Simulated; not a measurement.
**K_i (8-fold void) (+1) in a 54-atom cell of KCl (Fm-3m)**

Wanted: the geometry of K_i (8-fold void) at charge +1 in KCl (Fm-3m), and the states that it brings. We take a cell of 54 host atoms with 1 K put in.

Program: an electronic-structure code. Level of theory: plane-wave PAW DFT, PBEsol and r2SCAN; relaxation and single points of a defect supercell at fixed charge in a uniform background. Results are calculated unless marked as measured.

## Step 1: Starting point

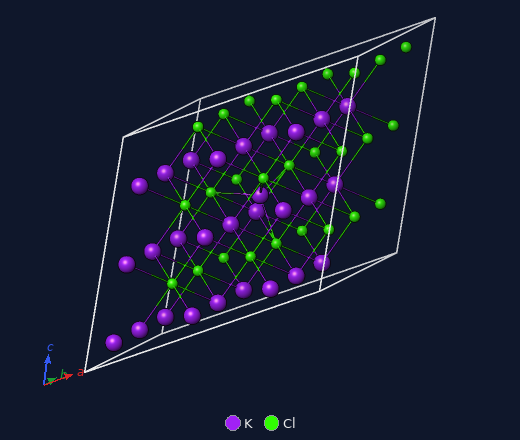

The cell as given, slightly off an axis (potassium purple, chlorine green). Bonds to atoms that aren't drawn are left out.

The cell holds 55 atoms: 28 K and 27 Cl. Its edges and angles: a = 13.243 Å, b = 13.243 Å, c = 13.243 Å, α = 60.0°, β = 60.0°, γ = 60.0°. It derives from KCl (space group Fm-3m). Nearest the centre at fractional (0.750, 0.083, 0.750): K55 at 0.00 Å, Cl54 at 2.70 Å, K41 at 2.70 Å, K5 at 2.70 Å, Cl40 at 2.70 Å, K37 at 2.70 Å, Cl24 at 2.70 Å, Cl42 at 2.70 Å. The cell carries charge +1.

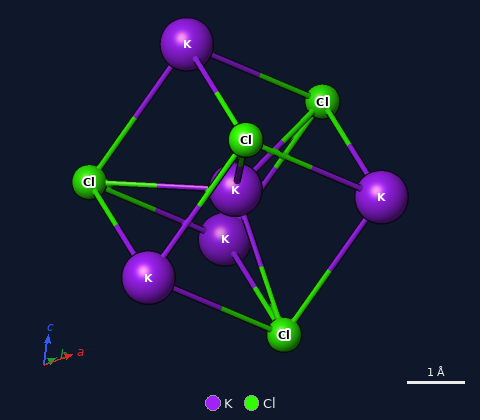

The atoms within 5 Å of the centre.

As a file:

```xyz
55
Lattice="0.0000 9.3644 9.3644 9.3644 0.0000 9.3644 9.3644 9.3644 0.0000" Properties=species:S:1:pos:R:3 pbc="T T T"
K     0.0000    0.0000    0.0000
Cl    3.1215    3.1215    3.1215
K     3.1215    3.1215    0.0000
Cl    6.2430    6.2430    3.1215
K     6.2430    6.2430    0.0000
Cl    9.3644    9.3644    3.1215
K     3.1215    0.0000    3.1215
Cl    6.2430    3.1215    6.2430
K     6.2430    3.1215    3.1215
Cl    9.3644    6.2430    6.2430
K     9.3644    6.2430    3.1215
Cl   12.4859    9.3644    6.2430
K     6.2430    0.0000    6.2430
Cl    9.3644    3.1215    9.3644
K     9.3644    3.1215    6.2430
Cl   12.4859    6.2430    9.3644
K    12.4859    6.2430    6.2430
Cl   15.6074    9.3644    9.3644
K     0.0000    3.1215    3.1215
Cl    3.1215    6.2430    6.2430
K     3.1215    6.2430    3.1215
Cl    6.2430    9.3644    6.2430
K     6.2430    9.3644    3.1215
Cl    9.3644   12.4859    6.2430
K     3.1215    3.1215    6.2430
Cl    6.2430    6.2430    9.3644
K     6.2430    6.2430    6.2430
Cl    9.3644    9.3644    9.3644
K     9.3644    9.3644    6.2430
Cl   12.4859   12.4859    9.3644
K     6.2430    3.1215    9.3644
Cl    9.3644    6.2430   12.4859
K     9.3644    6.2430    9.3644
Cl   12.4859    9.3644   12.4859
K    12.4859    9.3644    9.3644
Cl   15.6074   12.4859   12.4859
K     0.0000    6.2430    6.2430
Cl    3.1215    9.3644    9.3644
K     3.1215    9.3644    6.2430
Cl    6.2430   12.4859    9.3644
K     6.2430   12.4859    6.2430
Cl    9.3644   15.6074    9.3644
K     3.1215    6.2430    9.3644
Cl    6.2430    9.3644   12.4859
K     6.2430    9.3644    9.3644
Cl    9.3644   12.4859   12.4859
K     9.3644   12.4859    9.3644
Cl   12.4859   15.6074   12.4859
K     6.2430    6.2430   12.4859
Cl    9.3644    9.3644   15.6074
K     9.3644    9.3644   12.4859
Cl   12.4859   12.4859   15.6074
K    12.4859   12.4859   12.4859
Cl   15.6074   15.6074   15.6074
K     7.8037   14.0467    7.8037
```

The host's dielectric constants go in as inputs: 2.38 for the electrons alone, 5.25 with the ions, from a response run on this crystal (DFPT, PBEsol) at that run's own cell.

The cell's shortest repeat is 13.2 Å.

## Step 2: Geometry, PBEsol

Each atom starts 0.05 Å or so off its site in a random direction: a symmetric start keeps its symmetry, and would miss off-centre moves and Jahn–Teller distortions. Forces are taken at one point at (¼, ¼, ¼). The cell holds 1 electron fewer than the neutral one, with a uniform background that keeps it neutral on the whole.

Input file qp1.relax/input.yaml:

```yaml
crystal:
  lattice:
    - [0.0, 3.12148172, 3.12148172]
    - [3.12148172, 0.0, 3.12148172]
    - [3.12148172, 3.12148172, 0.0]
  atoms:
    - { symbol: K, position: [0.0, 0.0, 0.0] }
    - { symbol: Cl, position: [0.5, 0.5, 0.5] }
  supercell: [3, 3, 3]
  defects: [{ interstitial: { symbol: K, position: [0.75, 0.083333, 0.75] } }]
total_charge: 1
basis:
  ecutwfc: 420
  xc_grid: 2
hamiltonian:
  xc: pbesol
kpoints:
  mp_grid: { grid: [1, 1, 1], shift: [0.25, 0.25, 0.25] }
scf:
  occupations: { method: fixed }
  max_iter: 60
output:
  forces: true
  charged_corrections: { epsilon: 2.38, static_epsilon: 5.25 }
relax:
  f_tol: 0.02
  max_steps: 80
  random_displacement: { amplitude: 0.05, seed: 64 }
checkpoint:
  write: "../qp1.relax.run"
  compress: false
  write_wavefunctions: true
  write_every: 100000
```

On the command line:

```bash
$ dft run input.yaml --threads 4 --pin off --max-ram 14131MiB --backend cpu --events-out ev --progress --plain --runs-dir out
```

Numbers of over 12 decimals in the logs are rounded to 6 here.

What it wrote:

```text
[... repeated set-up lines and file paths are left out, and long positions are rounded to six places ...]
Engine: dft, aarch64-unknown-linux-gnu
Pseudopotentials: kind: paw
Pseudopotential: K, paw, valence charge 9, recommended cutoff 420 eV (normal), K.paw
Pseudopotential: Cl, paw, valence charge 7, recommended cutoff 420 eV (normal), Cl.paw
Functional definition: PBEsol
  exchange = pbesol_x
  correlation = pbesol_c
Crystal: 55 atoms, lattice volume = 1642.389 Å³
Basis set: ecut = 420 eV, 32143 PW (Γ), exchange–correlation on 180×180×180 points (8 copies of the dense FFT grid, shifted against one another)
Bands: 275, of which v1, the nominal top of the filled ones, is band 220 counted from 1 (219 counted from 0)
Symmetry: 1 space group operations
k-points: 1
Non-local potential: K, projectors of the file, l = 0: 3, l = 1: 2, l = 2: 2
Non-local potential: Cl, projectors of the file, l = 0: 2, l = 1: 2, l = 2: 2
PAW form: soft (Blöchl's): semilocal exchange-correlation on the pseudo side does not see the compensation charge
PAW frozen core: K, regenerated for the run's functional, and the local potential with it (the file was generated under x = pbe(κ = 0.804, μ = 0.219515), c = pbe(β = 0.066725))
PAW frozen core: Cl, regenerated for the run's functional, and the local potential with it (the file was generated under x = pbe(κ = 0.804, μ = 0.219515), c = pbe(β = 0.066725))
PAW one-centre angular grid: K, 110 points (default); XC on 64 Gauss nodes
PAW one-centre angular grid: Cl, 110 points (default); XC on 64 Gauss nodes
Initial density: superposition of atomic densities (neutral atoms scaled as one to the charged cell's electrons: chi_scale 0, normalization atom), corrected by the library's trained network
Initial wavefunctions: pseudopotential atomic-orbital guess
Functional: x = pbesol(κ = 0.804, μ = 0.123457), c = pbesol(β = 0.046)
SCF iter   1: F=—  HF=-71198.615323 eV  |F-HF|=—  |Δ(HF+E_count)|=         —  Δρ=2.74e-3  dr2=2.22e-1  ethr=1.77e-3  ⟨swp⟩=8.0  Hψ=803  notcnv=0  defer=52
preconditioner: auto → Resta (q_TF=auto, 2.191 Å⁻¹)  ε∞=2.6  [insulator: Δε(μ)=4.998 eV  Ē_g=14.371 eV  n_scr=282 (ndim 8)  ℏωp=18.0 eV  f_vac=0.077  ε∞_Penn≈2.6]
SCF iter   2: F=—  HF=-71198.552393 eV  |F-HF|=—  |Δ(HF+E_count)|=   6.29e-2  Δρ=1.08e-3  dr2=2.91e-2  ethr=5.04e-5  ⟨swp⟩=5.0  Hψ=681  notcnv=0  defer=53
SCF iter   3: F=—  HF=-71198.542657 eV  |F-HF|=—  |Δ(HF+E_count)|=   9.74e-3  Δρ=3.90e-4  dr2=2.99e-3  ethr=6.62e-6  ⟨swp⟩=4.0  Hψ=417  notcnv=0  defer=53
SCF iter   4: F=—  HF=-71198.538986 eV  |F-HF|=—  |Δ(HF+E_count)|=   3.67e-3  Δρ=6.81e-5  dr2=9.29e-5  ethr=6.80e-7  ⟨swp⟩=3.0  Hψ=470  notcnv=0  defer=53
SCF iter   5: F=—  HF=-71198.539015 eV  |F-HF|=—  |Δ(HF+E_count)|=   2.86e-5  Δρ=2.31e-5  dr2=1.18e-5  ethr=2.11e-8  ⟨swp⟩=2.0  Hψ=414  notcnv=0  defer=53
SCF iter   6: F=-71198.539019 eV  HF=-71198.539018 eV  |F-HF|=6.86e-7  |Δ(HF+E_count)|=   3.36e-6  Δρ=4.63e-6  dr2=4.72e-7  ethr=2.27e-9  ⟨swp⟩=4.0  Hψ=731  notcnv=0
SCF 1 converged in 6 iterations: F = -71198.539019 eV  dr2 = 4.72e-7
  greatest PAW one-centre occupation: 0.987 electrons in one spin orbital (limit 2), on the K atom at site 54 (counted from 0), in its partial waves of l = 0
relax step   1: F+E_penalty+E_count = -71198.53901868 eV  Δ(F+E_penalty+E_count) = +0.000e0 eV  max|allowed force component| = 1.085e0 eV/Å  Δτ_max = 0.0000 Å  (6 SCF iters, dr2 threshold 1.00e-5 eV, accepted)
[... the SCF cycles and remarks between the steps are left out from here to the last step ...]
relax step   2: F+E_penalty+E_count = -71199.60768850 eV  Δ(F+E_penalty+E_count) = -1.069e0 eV  max|allowed force component| = 4.777e-1 eV/Å  Δτ_max = 0.1950 Å  (5 SCF iters, dr2 threshold 7.35e-5 eV, accepted)
relax step   3: F+E_penalty+E_count = -71200.01349788 eV  Δ(F+E_penalty+E_count) = -4.058e-1 eV  max|allowed force component| = 1.119e-1 eV/Å  Δτ_max = 0.2000 Å  (5 SCF iters, dr2 threshold 1.43e-5 eV, accepted)
relax step   4: F+E_penalty+E_count = -71200.04331022 eV  Δ(F+E_penalty+E_count) = -2.981e-2 eV  max|allowed force component| = 6.149e-3 eV/Å  Δτ_max = 0.0764 Å  (6 SCF iters, dr2 threshold 7.83e-7 eV, accepted)
iter 1 solved again at ethr=1.10e-11 eV; its pass at ethr=3.10e-3 eV (dr2=4.83e-8 eV) is discarded
SCF iter   1: F=—  HF=-71200.043271 eV  |F-HF|=—  |Δ(HF+E_count)|=         —  Δρ=1.69e-6  dr2=4.95e-8  ethr=1.10e-11  ⟨swp⟩=2.0  Hψ=721  notcnv=0  defer=53
SCF iter   2: F=-71200.043310 eV  HF=-71200.043310 eV  |F-HF|=2.43e-8  |Δ(HF+E_count)|=   3.95e-5  Δρ=8.77e-7  dr2=1.43e-8  ethr=1.10e-11  ⟨swp⟩=4.0  Hψ=805  notcnv=0
SCF 5 converged in 2 iterations: F = -71200.043310 eV  dr2 = 1.43e-8
relax step   5: F+E_penalty+E_count = -71200.04331023 eV  Δ(F+E_penalty+E_count) = -1.365e-8 eV  max|allowed force component| = 6.150e-3 eV/Å  Δτ_max = 0.0000 Å  (2 SCF iters, accepted)
NSCF: frozen V_eff on 1 k-points
the band table was solved once a step of the walk had ended and its energy, with any forces and stress, was formed, with the checks that follow a solve (1274 applications of the Hamiltonian). They found nothing against the state; [...]
SCF converged after 2 iterations
Free energy (F): -71200.043310 eV
Harris-Foulkes:  -71200.043310 eV  (|F-HF|=2.43e-8)
Internal energy: -71200.043310 eV  (E = F + TS)
E sigma→0 (E₀):  -71200.043310 eV
Fermi energy:    1.123375 eV
--- Per-component energies (eV) ---
  E_band       = -3523.917313
  E_kinetic    = 11471.691575
  E_local      = -22730.405387  (includes V_loc(G=0)·N_el)
  E_nonlocal   = 1159.155950
  E_hartree    = 7601.202588
  E_xc         = -6611.013587
  E_vxc        = -7875.969292  (∫ρ·V_xc dr)
  E_paw        = -38660.079818  (= ΣΔE_a)
  E_vpaw       = -750.798921  (= ΣTr[D̂ρ^β])
  E_aug_tail   = 0.002430  (compensation charges beyond the density's cutoff)
  E_ewald      = -23435.735512
  E_core_change = 5.138451  (= ΣΔE_core)
  E_smearing   = -0.000000  (= −TS)
  E_closure    = -0.000000  (closes the sum)
  E_deformation_potential = 10.407589  (in the stress; not in F)
  Σ components = -71200.043310   (vs F -71200.043310, Δ=0.00e0)
--- Forces (eV/Å), atoms counted from 1 ---
  atom   1  K      0.00000178    -0.00088506     0.00025825
  atom   2  Cl    -0.00050964     0.00032489    -0.00054407
  [... 2 atoms left out ...]
  atom   5  K     -0.00421744     0.00527766     0.00421191
  [... 18 atoms left out ...]
  atom  24  Cl    -0.00078560     0.00012294     0.00063982
  [... 11 atoms left out ...]
  atom  36  Cl    -0.00043872    -0.00108906    -0.00218475
  atom  37  K      0.00480121     0.00607758    -0.00395390
  [... 2 atoms left out ...]
  atom  40  Cl     0.00099432     0.00130335    -0.00151971
  atom  41  K     -0.00535675    -0.00601284    -0.00581823
  atom  42  Cl    -0.00127077    -0.00005746    -0.00152129
  [... 4 atoms left out ...]
  atom  47  K      0.00425650    -0.00490309     0.00615038
  [... 6 atoms left out ...]
  atom  54  Cl     0.00089952     0.00084282     0.00260413
  atom  55  K     -0.00050189    -0.00137212    -0.00162081
  max |Σ_I F_I| component: 6.04e-6 eV/Å
--- Charged-cell corrections in eV (Makov–Payne, q = +1.000 e, ε = 5.250) ---
  F (periodic)     = -71200.043310  (uncorrected; the corrections below are reported, never added to it)
  E_corr1          = +0.335720  (monopole, q²α_M/2εL)
  F Makov-Payne    = -71199.707591  (F + E_corr1; no measured alignment; for a localised charge, not one spread in a band: unchecked)
  no potential alignment in this run, which stands beside a crystal: run the host's input off dft write-host-input, and read the two finished runs by dft place-levels (neither reads a slab, a wire or a sheet, whose cell leaves a vacuum)
--- Band table (eV) ---
  k-point 0: bands = ["-26.8206", "-26.3853", "-26.3832", "-26.3828", [... 267 left out ...] "9.5534", "9.6359", "9.6378", "9.6663"]
--- Relaxed structure (5 steps of the walk, 5 accepted, 0 SCFs on fresh bases) ---
  F+E_penalty+E_count = -71200.04331023 eV   max|allowed force component| = 6.150e-3 eV/Å
  atoms:
    - { symbol: K, position: [0.003052, -0.000869, 0.002812] }
    - { symbol: Cl, position: [0.167462, 0.166652, 0.167026] }
    [... 2 atoms left out ...]
    - { symbol: K, position: [0.040528, -0.012854, 0.653006] }
    [... 18 atoms left out ...]
    - { symbol: Cl, position: [0.491419, 0.170075, 0.836318] }
    [... 11 atoms left out ...]
    - { symbol: Cl, position: [0.497352, 0.830745, 0.836324] }
    - { symbol: K, position: [0.653235, -0.012882, 0.039994] }
    [... 2 atoms left out ...]
    - { symbol: Cl, position: [0.836715, 0.170168, 0.490766] }
    - { symbol: K, position: [0.653729, -0.013125, 0.653272] }
    - { symbol: Cl, position: [0.836567, 0.170448, 0.836138] }
    [... 4 atoms left out ...]
    - { symbol: K, position: [0.653455, 0.373974, 0.653328] }
    [... 6 atoms left out ...]
    - { symbol: Cl, position: [0.836328, 0.824706, 0.836229] }
    - { symbol: K, position: [0.750514, 0.083770, 0.749810] }
```

The job ended after 69 s (4 threads of Arm Neoverse V2, shared host; peak memory 2.6 GiB; 4.4 min of CPU time).

The steps of the relaxation:

```
step  energy less that of the first step (eV)  largest force component (eV/Å)
   1                                   0.0000                          1.0845
   2                                  -1.0687                          0.4777
   3                                  -1.4745                          0.1119
   4                                  -1.5043                          0.0061
   5                                  -1.5043                          0.0062
```

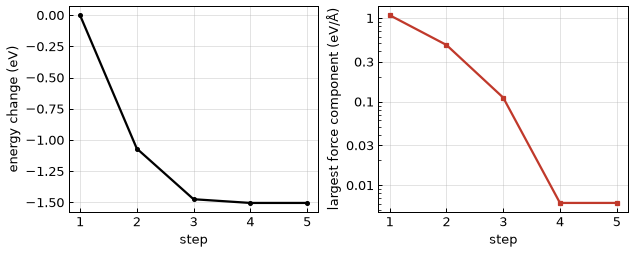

Energy and largest force along the relaxation.

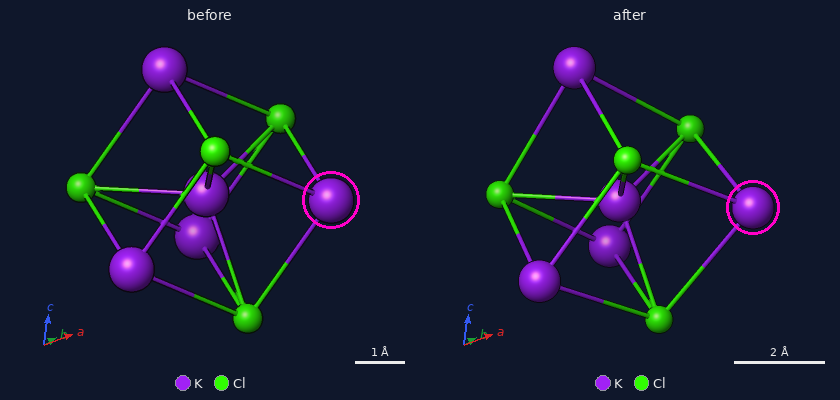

Before and after: the atoms that start within 5 Å of the centre. K5, which moves most, is ringed if it is among them.

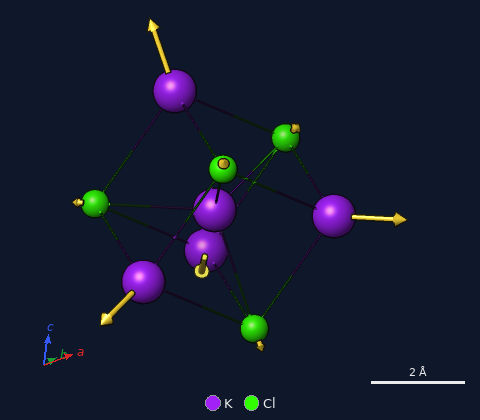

Displacements in the relaxation from the typed sites near the centre, exaggerated, the mean shift taken out; the longest in the cell stands for 0.44 Å.

The atoms that moved most (Å, from the sites as typed, ahead of the random displacement, the mean shift of all atoms taken out):

```
atom      dx      dy      dz  length
  K5  -0.251   0.250   0.253   0.436
 K47   0.253  -0.250   0.251   0.435
 K37   0.251   0.248  -0.253   0.434
 K41  -0.251  -0.248  -0.250   0.433
Cl42   0.059   0.055   0.059   0.100
Cl40  -0.057  -0.056   0.058   0.099
Cl54  -0.057   0.054  -0.059   0.098
Cl24   0.057  -0.054  -0.055   0.095
```

The largest force component ends at 0.0062 eV/Å, within the tolerance of 0.02 eV/Å. The energy fell by 1.50 eV, counted from the randomly displaced start.

Neighbours of K55 at the end:

```
atom  distance (Å)
Cl40         2.801
Cl42         2.801
Cl54         2.801
Cl24         2.802
  K5         3.136
 K37         3.138
 K47         3.138
 K41         3.138
```

(Part 1 of 2 ends here.)

[Logs are printed without paths, hosts, clocks, repeated set-up lines and the standing remarks that a program may print on its own settings, such as how far it seeks lower states.]

[Hosts, paths, dates, database ids (printed as entryN), source tags and the programs' standing remarks are cut or masked in the printed files.]

[A defect's name tells the site on which it was built; relaxed atoms can leave that site.]

[For some hosts the program warned that the k-mesh of the response run may be too coarse for force constants and the static dielectric constant; such warnings are not shown here.]
